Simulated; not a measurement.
## The substitutional impurity Sc_Si in SiC (P6_3mc) at charge −1

Aim: the structure, spin and electronic states of Sc_Si in SiC (P6_3mc) with charge −1. The model is a cell of 108 host atoms with 1 Si taken out and 1 Sc put in.

Calculated with an electronic-structure code; plane-wave PAW DFT, r2SCAN; relaxation and single points of a defect supercell at fixed charge in a uniform background.

## (1) Starting point

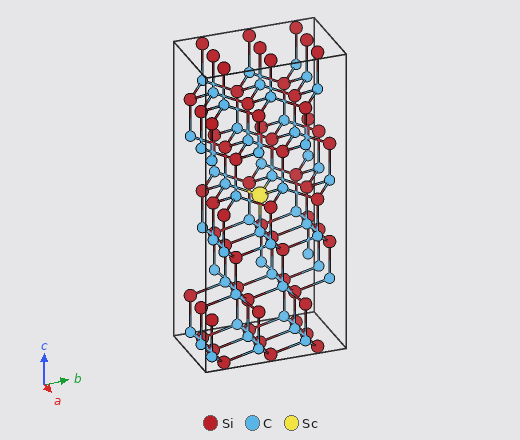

The cell as given, slightly off an axis (silicon red, carbon blue, scandium yellow). Some periodic images of atoms are drawn too.

The cell holds 108 atoms: 53 Si, 54 C and 1 Sc. Cell: a = 9.236 Å, b = 9.236 Å, c = 15.108 Å, α = 90.0°, β = 90.0°, γ = 120.0°. It derives from SiC (space group P6_3mc). Nearest the centre at fractional (0.667, 0.667, 0.500): Sc101 at 0.00 Å, C71 at 1.89 Å, C107 at 1.89 Å, C59 at 1.89 Å, C104 at 1.89 Å, Si77 at 3.08 Å, Si53 at 3.08 Å, Si5 at 3.08 Å. The cell carries charge −1.

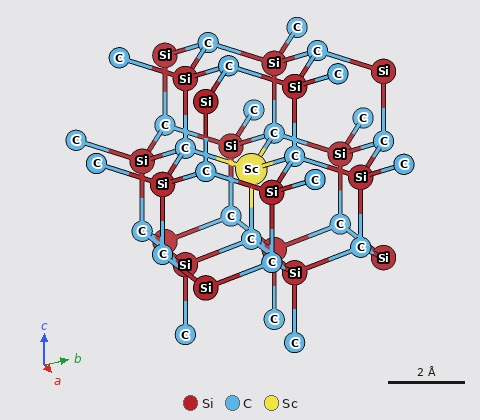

The atoms within 5 Å of the centre.

Known beforehand: the electronic dielectric constant, (7.09, 7.09, 7.35), and the static one, (10.43, 10.43, 10.95), computed on the host (DFPT, PBEsol, on the r2SCAN cell), and a cell off the functional's own equilibrium shifts the ionic part.

The cell's shortest repeat is 9.2 Å.

The run is spin-polarised, with the moment locked to 2 μB.

## (2) Relaxing the atoms, r2SCAN

Random displacements of about 0.05 Å break the site symmetry at the start, so that the relaxation can reach a distorted minimum if there is one. Forces are taken at one point at (¼, ¼, ¼). The cell holds 1 electron more than the neutral one, with a uniform background that keeps it neutral on the whole. The moment is locked at 2 μB to get this spin state; other moments, where tried, are runs of their own.

qm1_M2.relax/input.yaml

```yaml
crystal:
  lattice:
    - [3.07866498, 0.0, 0.0]
    - [-1.53933249, 2.66620208, 0.0]
    - [0.0, 0.0, 15.1078644]
  atoms:
    - { symbol: Si, position: [0.33333333, 0.66666667, 0.8329854] }
    - { symbol: Si, position: [0.66666667, 0.33333333, 0.3329854] }
    - { symbol: Si, position: [0.66666667, 0.33333333, 0.66650102] }
    - { symbol: Si, position: [0.33333333, 0.66666667, 0.16650102] }
    - { symbol: Si, position: [0.0, 0.0, 0.49972248] }
    - { symbol: Si, position: [0.0, 0.0, 0.99972248] }
    - { symbol: C, position: [0.0, 0.0, 0.87436694] }
    - { symbol: C, position: [0.0, 0.0, 0.37436694] }
    - { symbol: C, position: [0.33333333, 0.66666667, 0.70799668] }
    - { symbol: C, position: [0.66666667, 0.33333333, 0.20799668] }
    - { symbol: C, position: [0.66666667, 0.33333333, 0.54152848] }
    - { symbol: C, position: [0.33333333, 0.66666667, 0.04152848] }
  supercell: [3, 3, 1]
  defects: [{ substitution: { at: 100, symbol: Sc } }]
total_charge: -1
basis:
  ecutwfc: 500
  xc_grid: 2
hamiltonian:
  xc: r2scan
  pseudopotentials: { kind: paw, paw: { folder: soft_1 } }
kpoints:
  mp_grid: { grid: [1, 1, 1], shift: [0.25, 0.25, 0.25] }
magnetization:
  spin_polarized: true
  initial_magnetization: 2
  spin_locking: { lock_magnetization: hard }
scf:
  occupations: { method: fixed }
  max_iter: 60
output:
  forces: true
  charged_corrections:
    epsilon: [7.09, 7.09, 7.35]
    static_epsilon: [10.43, 10.43, 10.95]
relax:
  f_tol: 0.02
  max_steps: 80
  random_displacement: { amplitude: 0.05, seed: 6258 }
checkpoint:
  write: "../qm1_M2.relax.run"
  compress: false
  write_wavefunctions: true
  write_every: 100000
```

The run is started by

```bash
$ dft run input.yaml --threads 4 --pin off --max-ram 15073MiB --backend cpu --events-out ev --progress --plain --runs-dir out
```

Numbers of over 12 decimals in the logs are rounded to 6 here.

The program printed:

```text
[... repeated set-up lines and file paths are left out, and long positions are rounded to six places ...]
Warning: This run holds its total moment fixed (magnetization.spin_locking.lock_magnetization: hard) and mixes its density by anderson or broyden (scf.mixing.algorithm, typed or taken by auto). [...]
Engine: dft, aarch64-unknown-linux-gnu
Pseudopotentials: kind: paw
Pseudopotential: Si, paw, valence charge 4, recommended cutoff 500 eV (meta_gga), soft_1/Si.paw
Pseudopotential: C, paw, valence charge 4, recommended cutoff 500 eV (meta_gga), soft_1/C.paw
Pseudopotential: Sc, paw, valence charge 11, recommended cutoff 500 eV (meta_gga), soft_1/Sc.paw
Functional definition: r2SCAN
  parameter k0 = 0.174
  parameter k1 = 0.065
  parameter a1 = 4.9479
  exchange = r2scan_x(k0 = k0, k1 = k1, a1 = a1)
  correlation = r2scan_c
Crystal: 108 atoms, lattice volume = 1116.095 Å³
Basis set: ecut = 500 eV, 28399 PW (Γ), exchange–correlation on 144×144×240 points (8 copies of the dense FFT grid, shifted against one another)
Bands: 329, of which v1, the nominal top of the filled ones, is band 220 counted from 1 (219 counted from 0)
Symmetry: 1 space group operations
k-points: 1
Non-local potential: Si, projectors of the file, l = 0: 2, l = 1: 2, l = 2: 1
Non-local potential: C, projectors of the file, l = 0: 2, l = 1: 2, l = 2: 1
Non-local potential: Sc, projectors of the file, l = 0: 3, l = 1: 2, l = 2: 3, l = 3: 1
PAW form: soft (Blöchl's): semilocal exchange-correlation on the pseudo side does not see the compensation charge
PAW frozen core: Si, regenerated for the run's functional (the file was generated under x = pbe(κ = 0.804, μ = 0.219515), c = pbe(β = 0.066725))
PAW frozen core: C, regenerated for the run's functional (the file was generated under x = pbe(κ = 0.804, μ = 0.219515), c = pbe(β = 0.066725))
PAW frozen core: Sc, regenerated for the run's functional (the file was generated under x = pbe(κ = 0.804, μ = 0.219515), c = pbe(β = 0.066725))
PAW one-centre angular grid: Si, 302 points (default); XC on 160 Gauss nodes
PAW one-centre angular grid: C, 302 points (default); XC on 219 of its mesh's 2255 points in the sphere
PAW one-centre angular grid: Sc, 590 points (default); XC on 224 Gauss nodes
Initial density: superposition of atomic densities (chi_scale 0.1, normalization cell, long waves kept (reshape's long-wave potential 0.46 eV rms))
Starting moments: Σ|m| = 2 μB on 108 of 108 sites
Initial wavefunctions: pseudopotential atomic-orbital guess
Functional: x = r2scan, c = r2scan; τ floored in thin density (d = 2e-4 eV/Å³)
SCF iter   1: F=—  HF=-49696.388470 eV  |F-HF|=—  |Δ(HF+E_count)|=         —  Δρ=7.38e-2 (↑7.38e-2 ↓7.18e-2)  dr2=3.38e2  dr2_τ=7.60e0  dr2_m=3.66e-1  M=2.000 μB ∫|m|=2.008 μB  β_m=1.20  ethr=3.10e-3  ⟨swp⟩=5.0  Hψ=2238  notcnv=0  defer=210
preconditioner: auto → Resta (q_TF=auto, 2.336 Å⁻¹)  ε∞=3.9  [insulator: Δε(μ)=0.098 eV  Ē_g=13.534 eV  n_scr=244 (ndim 8)  ℏωp=23.1 eV  f_vac=0.000  ε∞_Penn≈3.9]
spin=Collinear: Resta preconditioning applied to the charge; magnetization (m = ρ↑ − ρ↓) channel mixes plain (no charge-response kernel on spin).
SCF iter   2: F=—  HF=-49632.493134 eV  |F-HF|=—  |Δ(HF+E_count)|=    6.39e1  Δρ=4.26e-2 (↑4.26e-2 ↓4.25e-2)  dr2=9.95e1  dr2_τ=4.34e-1  dr2_m=4.05e-1  M=2.000 μB ∫|m|=2.102 μB  β_m=1.20  ethr=3.10e-3  ⟨swp⟩=3.0  Hψ=1136  notcnv=0  defer=208  κ⁻¹=1.0e0(r=1)
SCF iter   3: F=—  HF=-49614.761392 eV  |F-HF|=—  |Δ(HF+E_count)|=    1.77e1  Δρ=2.04e-2 (↑1.83e-2 ↓2.04e-2)  dr2=1.39e1  dr2_τ=8.19e-2  dr2_m=5.92e-1  M=2.000 μB ∫|m|=2.278 μB  β_m=1.20  ethr=3.10e-3  ⟨swp⟩=3.0  Hψ=1022  notcnv=0  defer=211  κ⁻¹=9.8e-2(r=2)
SCF iter   4: F=—  HF=-49615.441790 eV  |F-HF|=—  |Δ(HF+E_count)|=   6.80e-1  Δρ=1.21e-2 (↑1.21e-2 ↓1.19e-2)  dr2=4.64e0  dr2_τ=2.03e-2  dr2_m=1.68e-2  M=2.000 μB ∫|m|=2.248 μB  β_m=1.20  ethr=3.10e-3  ⟨swp⟩=2.0  Hψ=1117  notcnv=0  defer=211  κ⁻¹=2.2e-2(r=3)
SCF iter   5: F=—  HF=-49615.995110 eV  |F-HF|=—  |Δ(HF+E_count)|=   5.53e-1  Δρ=8.42e-3 (↑6.34e-3 ↓8.42e-3)  dr2=3.07e0  dr2_τ=1.99e-2  dr2_m=1.01e-1  M=2.000 μB ∫|m|=2.191 μB  β_m=1.20  ethr=1.06e-3  ⟨swp⟩=3.5  Hψ=728  notcnv=0  defer=214  κ⁻¹=5.9e-3(r=4)
SCF iter   6: F=—  HF=-49616.026378 eV  |F-HF|=—  |Δ(HF+E_count)|=   3.13e-2  Δρ=6.95e-3 (↑5.70e-3 ↓6.95e-3)  dr2=1.49e0  dr2_τ=9.03e-3  dr2_m=3.65e-2  M=2.000 μB ∫|m|=2.164 μB  β_m=1.20  ethr=6.99e-4  ⟨swp⟩=1.5  Hψ=563  notcnv=0  defer=213  κ⁻¹=1.0e-3(r=5)
SCF iter   7: F=—  HF=-49616.096370 eV  |F-HF|=—  |Δ(HF+E_count)|=   7.00e-2  Δρ=2.93e-3 (↑2.93e-3 ↓2.81e-3)  dr2=2.50e-1  dr2_τ=2.44e-3  dr2_m=4.54e-3  M=2.000 μB ∫|m|=2.189 μB  β_m=1.20  ethr=3.38e-4  ⟨swp⟩=2.5  Hψ=894  notcnv=0  defer=213  κ⁻¹=5.6e-4(r=6)
SCF iter   8: F=—  HF=-49616.156357 eV  |F-HF|=—  |Δ(HF+E_count)|=   6.00e-2  Δρ=3.90e-3 (↑1.11e-3 ↓3.90e-3)  dr2=4.19e-1  dr2_τ=4.84e-3  dr2_m=4.09e-2  M=2.000 μB ∫|m|=2.180 μB  β_m=1.20  ethr=5.68e-5  ⟨swp⟩=2.0  Hψ=786  notcnv=0  defer=214  κ⁻¹=1.4e-4(r=7)
SCF iter   9: F=—  HF=-49616.172095 eV  |F-HF|=—  |Δ(HF+E_count)|=   1.57e-2  Δρ=2.86e-3 (↑6.63e-4 ↓2.86e-3)  dr2=2.99e-1  dr2_τ=2.39e-3  dr2_m=2.01e-2  M=2.000 μB ∫|m|=2.166 μB  β_m=1.20  ethr=5.68e-5  ⟨swp⟩=2.5  Hψ=894  notcnv=0  defer=214  κ⁻¹=8.0e-5(r=8)
SCF iter  10: F=—  HF=-49616.163308 eV  |F-HF|=—  |Δ(HF+E_count)|=   8.79e-3  Δρ=8.71e-4 (↑4.77e-4 ↓8.71e-4)  dr2=4.30e-2  dr2_τ=2.23e-4  dr2_m=1.34e-3  M=2.000 μB ∫|m|=2.159 μB  β_m=1.20  ethr=5.68e-5  ⟨swp⟩=2.5  Hψ=894  notcnv=0  defer=214  κ⁻¹=4.1e-5(r=8)
SCF iter  11: F=—  HF=-49616.164446 eV  |F-HF|=—  |Δ(HF+E_count)|=   1.14e-3  Δρ=1.67e-3 (↑3.29e-4 ↓1.67e-3)  dr2=8.40e-2  dr2_τ=8.25e-4  dr2_m=7.37e-3  M=2.000 μB ∫|m|=2.155 μB  β_m=1.20  ethr=9.77e-6  ⟨swp⟩=3.0  Hψ=897  notcnv=0  defer=214  κ⁻¹=1.6e-4(r=8)
SCF iter  12: F=—  HF=-49616.164024 eV  |F-HF|=—  |Δ(HF+E_count)|=   4.23e-4  Δρ=4.27e-4 (↑2.46e-4 ↓4.27e-4)  dr2=4.29e-3  dr2_τ=4.10e-5  dr2_m=3.21e-4  M=2.000 μB ∫|m|=2.155 μB  β_m=1.20  ethr=9.77e-6  ⟨swp⟩=3.0  Hψ=897  notcnv=0  defer=214  κ⁻¹=5.9e-5(r=8)
SCF iter  13: F=—  HF=-49616.164064 eV  |F-HF|=—  |Δ(HF+E_count)|=   4.02e-5  Δρ=3.75e-4 (↑1.44e-4 ↓3.75e-4)  dr2=5.07e-3  dr2_τ=4.34e-5  dr2_m=3.77e-4  M=2.000 μB ∫|m|=2.154 μB  β_m=1.20  ethr=9.75e-7  ⟨swp⟩=2.0  Hψ=1109  notcnv=0  defer=214  κ⁻¹=1.5e-4(r=8)
SCF iter  14: F=—  HF=-49616.164092 eV  |F-HF|=—  |Δ(HF+E_count)|=   2.81e-5  Δρ=1.47e-4 (↑1.04e-4 ↓1.47e-4)  dr2=5.53e-4  dr2_τ=5.53e-6  dr2_m=3.43e-5  M=2.000 μB ∫|m|=2.154 μB  β_m=1.20  ethr=9.75e-7  ⟨swp⟩=2.0  Hψ=887  notcnv=0  defer=214  κ⁻¹=5.3e-5(r=8)
[...]
SCF iter   3: F=—  HF=-49622.406493 eV  |F-HF|=—  |Δ(HF+E_count)|=   3.44e-5  Δρ=3.81e-5 (↑3.81e-5 ↓3.75e-5)  dr2=4.98e-5  dr2_τ=2.58e-7  dr2_m=6.52e-8  M=2.000 μB ∫|m|=2.159 μB  β_m=1.20  ethr=4.14e-8  ⟨swp⟩=2.0  Hψ=781  notcnv=0  defer=208  κ⁻¹=1.8e-1(r=2)
SCF iter   4: F=—  HF=-49622.406041 eV  |F-HF|=—  |Δ(HF+E_count)|=   4.52e-4  Δρ=1.40e-5 (↑1.38e-5 ↓1.40e-5)  dr2=5.62e-6  dr2_τ=6.02e-8  dr2_m=1.88e-7  M=2.000 μB ∫|m|=2.159 μB  β_m=1.20  ethr=1.13e-8  ⟨swp⟩=2.0  Hψ=890  notcnv=0  defer=208  κ⁻¹=1.4e-2(r=3)
SCF iter   5: F=—  HF=-49622.406042 eV  |F-HF|=—  |Δ(HF+E_count)|=   1.34e-6  Δρ=7.51e-6 (↑7.29e-6 ↓7.51e-6)  dr2=1.60e-6  dr2_τ=1.22e-8  dr2_m=4.66e-9  M=2.000 μB ∫|m|=2.159 μB  β_m=1.20  ethr=1.28e-9  ⟨swp⟩=2.0  Hψ=889  notcnv=0  defer=208  κ⁻¹=2.4e-3(r=4)
SCF iter   6: F=—  HF=-49622.406043 eV  |F-HF|=—  |Δ(HF+E_count)|=   3.85e-7  Δρ=3.25e-6 (↑3.11e-6 ↓3.25e-6)  dr2=2.42e-7  dr2_τ=2.56e-9  dr2_m=5.61e-9  M=2.000 μB ∫|m|=2.159 μB  β_m=1.20  ethr=3.63e-10  ⟨swp⟩=2.0  Hψ=890  notcnv=0  defer=208  κ⁻¹=3.7e-4(r=5)
SCF iter   7: F=—  HF=-49622.406043 eV  |F-HF|=—  |Δ(HF+E_count)|=   8.46e-8  Δρ=1.98e-6 (↑1.89e-6 ↓1.98e-6)  dr2=1.02e-7  dr2_τ=7.69e-10  dr2_m=1.32e-9  M=2.000 μB ∫|m|=2.159 μB  β_m=1.20  ethr=2.27e-11  ⟨swp⟩=4.0  Hψ=1553  notcnv=0  κ⁻¹=1.4e-4(r=6)
SCF iter   8: F=-49622.406043 eV  HF=-49622.406043 eV  |F-HF|=4.15e-9  |Δ(HF+E_count)|=   4.04e-8  Δρ=5.54e-7 (↑5.49e-7 ↓5.54e-7)  dr2=7.88e-9  dr2_τ=1.19e-10  dr2_m=4.35e-10  M=2.000 μB ∫|m|=2.159 μB  ethr=2.27e-11  ⟨swp⟩=4.0  Hψ=1560  notcnv=0
SCF 8 converged in 8 iterations: F = -49622.406043 eV  dr2 = 7.88e-9
relax step   8: F+E_penalty+E_count = -49622.40604269 eV  Δ(F+E_penalty+E_count) = -1.919e-4 eV  max|allowed force component| = 1.211e-2 eV/Å  Δτ_max = 0.0041 Å  (8 SCF iters, accepted)
NSCF: frozen V_eff on 1 k-points
the band table was solved once a step of the walk had ended and its energy, with any forces and stress, was formed, with the checks that follow a solve (3517 applications of the Hamiltonian). They found nothing against the state; [...]
iter 1 solved again at ethr=1.80e-12 eV; its pass at ethr=3.10e-3 eV (dr2=7.91e-9 eV) is discarded
SCF iter   1: F=—  HF=-49622.406043 eV  |F-HF|=—  |Δ(HF+E_count)|=         —  Δρ=5.54e-7 (↑5.48e-7 ↓5.54e-7)  dr2=7.90e-9  dr2_τ=1.19e-10  dr2_m=4.35e-10  M=2.000 μB ∫|m|=2.159 μB  β_m=1.20  ethr=1.80e-12  ⟨swp⟩=2.5  Hψ=2249  notcnv=0
SCF iter   2: F=-49622.406043 eV  HF=-49622.406043 eV  |F-HF|=2.14e-9  |Δ(HF+E_count)|=   3.23e-9  Δρ=3.99e-7 (↑3.79e-7 ↓3.99e-7)  dr2=4.60e-9  dr2_τ=3.71e-11  dr2_m=4.94e-11  M=2.000 μB ∫|m|=2.159 μB  ethr=1.80e-12  ⟨swp⟩=2.5  Hψ=1107  notcnv=0
SCF 9 converged in 2 iterations: F = -49622.406043 eV  dr2 = 4.60e-9
NSCF: frozen V_eff on 1 k-points
the band table was solved once a step of the walk had ended and its energy, with any forces and stress, was formed, with the checks that follow a solve (2116 applications of the Hamiltonian). They found nothing against the state; [...]
SCF converged after 2 iterations
Stability not checked: this state was not tested for a lower state beside it, because the mixer in use, unlike msr1, does not test its closes by its own steps (another_mixer; see scf.mixing.algorithm and scf.lower_state_search)
Magnetization: 2.0000 μB (221.0000 up, 219.0000 down)
Absolute magnetization: 2.1632 μB (∫|ρ↑−ρ↓|, with the PAW one-centre terms)
Spin contamination: 0.0068 ħ² per cell (⟨S²⟩ above its minimum at these occupations)
Per-site moments (μB) at R_I (Å): [(0.00129211, 0.775938), (0.000798563, 0.776123), (0.00302972, 0.776026), [... 105 left out ...]
Free energy (F): -49622.406043 eV
Harris-Foulkes:  -49622.406043 eV  (|F-HF|=2.14e-9)
Internal energy: -49622.406043 eV  (E = F + TS)
E sigma→0 (E₀):  -49622.406043 eV
Fermi energy:    11.075444 (↑ 12.099554, ↓ 9.452692) eV
--- Per-component energies (eV) ---
  E_band       = 1232.814113
  E_kinetic    = 7410.296322
  E_local      = -6145.007822  (includes V_loc(G=0)·N_el)
  E_nonlocal   = 2506.345405
  E_hartree    = 2145.942765
  E_xc         = -5522.826085
  E_vxc        = -6448.579788  (∫ρ·V_xc dr)
  E_paw        = -33957.265948  (= ΣΔE_a)
  E_vpaw       = -684.912298  (= ΣTr[D̂ρ^β])
  E_aug_tail   = 0.000800  (compensation charges beyond the density's cutoff)
  E_vtau       = 302.786215  (kinetic-family band-sum trace: ∫τ·v_τ [+ j·A + Jᵃ·Aᵃ] dr)
  E_ewald      = -16054.264244
  E_core_change = -5.627235  (= ΣΔE_core)
  E_smearing   = -0.000000  (= −TS)
  E_closure    = 0.000000  (closes the sum)
  E_deformation_potential = -18.224609  (in the stress; not in F)
  Σ components = -49622.406043   (vs F -49622.406043, Δ=0.00e0)
--- Forces (eV/Å), atoms counted from 1 ---
  atom   1  Si    -0.00053426    -0.00029741     0.00070983
  atom   2  Si     0.00001001     0.00082862    -0.00155295
  [... 2 atoms left out ...]
  atom   5  Si    -0.00076245     0.00165820    -0.00168217
  [... 47 atoms left out ...]
  atom  53  Si    -0.00137973     0.00198171    -0.00182219
  [... 5 atoms left out ...]
  atom  59  C     -0.00279391    -0.00497739     0.00251846
  [... 5 atoms left out ...]
  atom  65  Si     0.00623894     0.00306567     0.00117947
  [... 5 atoms left out ...]
  atom  71  C     -0.00030462    -0.01213264    -0.00241773
  [... 5 atoms left out ...]
  atom  77  Si    -0.00492113     0.00200772     0.00138432
  [... 11 atoms left out ...]
  atom  89  Si     0.00119727    -0.00600104    -0.00060695
  [... 11 atoms left out ...]
  atom 101  Sc     0.00084547     0.00860056    -0.00280171
  [... 2 atoms left out ...]
  atom 104  C     -0.00126563    -0.00275038    -0.00192205
  [... 2 atoms left out ...]
  atom 107  C      0.00438922     0.00073770    -0.00063670
  [... 1 atom left out ...]
  max |Σ_I F_I| component: 5.42e-2 eV/Å
--- Charged-cell corrections in eV (Makov–Payne, q = -1.000 e, ε = [10.430, 10.430, 10.950]) ---
  F (periodic)     = -49622.406043  (uncorrected; the corrections below are reported, never added to it)
  E_corr1          = +0.166523  (monopole, q²α_M/2ε̄L, of the cell on which ε is isotropic)
  F Makov-Payne    = -49622.239520  (F + E_corr1; no measured alignment; for a localised charge, not one spread in a band: unchecked)
  no potential alignment in this run, which stands beside a crystal: run the host's input off dft write-host-input, and read the two finished runs by dft place-levels (neither reads a slab, a wire or a sheet, whose cell leaves a vacuum)
--- Band table (eV) ---
  k-point 0 ↑: bands = ["-39.9975", "-17.9362", "-17.8236", "-17.7668", [... 321 left out ...] "18.1450", "18.1672", "18.2058", "18.2441"]
  k-point 0 ↓: bands = ["-39.8053", "-17.6862", "-17.6541", "-17.5707", [... 321 left out ...] "18.1677", "18.1975", "18.2291", "18.2716"]
--- Relaxed structure (8 steps of the walk, 8 accepted, 0 SCFs on fresh bases) ---
  F+E_penalty+E_count = -49622.40604269 eV   max|allowed force component| = 1.211e-2 eV/Å
  atoms:
    - { symbol: Si, position: [0.111368, 0.220757, 0.832653] }
    - { symbol: Si, position: [0.222049, 0.112250, 0.332578] }
    [... 2 atoms left out ...]
    - { symbol: Si, position: [0.002220, 6.51676598980025e-5, 0.500187] }
    [... 47 atoms left out ...]
    - { symbol: Si, position: [0.333070, 0.330617, 0.500154] }
    [... 5 atoms left out ...]
    - { symbol: C, position: [0.545262, 0.423237, 0.545572] }
    [... 5 atoms left out ...]
    - { symbol: Si, position: [0.325456, 0.665630, 0.498698] }
    [... 5 atoms left out ...]
    - { symbol: C, position: [0.534847, 0.799252, 0.549292] }
    [... 5 atoms left out ...]
    - { symbol: Si, position: [0.668316, 0.008161, 0.498592] }
    [... 11 atoms left out ...]
    - { symbol: Si, position: [0.666185, 0.335029, 0.499433] }
    [... 11 atoms left out ...]
    - { symbol: Sc, position: [0.658373, 0.673045, 0.502013] }
    [... 2 atoms left out ...]
    - { symbol: C, position: [0.666331, 0.668424, 0.362955] }
    [... 2 atoms left out ...]
    - { symbol: C, position: [0.908335, 0.787351, 0.545468] }
    [... 1 atom left out ...]
```

Run time: 12 min. Hardware: 4 threads of Arm Neoverse V1, shared host; peak memory 5.4 GiB.

[end of part 1 of 2]

[Logs are printed without paths, hosts, clocks, repeated set-up lines and the standing remarks that a program may print on its own settings, such as how far it seeks lower states.]

[Hosts, paths, dates, database ids (printed as entryN), source tags and the programs' standing remarks are cut or masked in the printed files.]

[A defect's name tells the site on which it was built; relaxed atoms can leave that site.]

[For some hosts the program warned that the k-mesh of the response run may be too coarse for force constants and the static dielectric constant; such warnings are not shown here.]
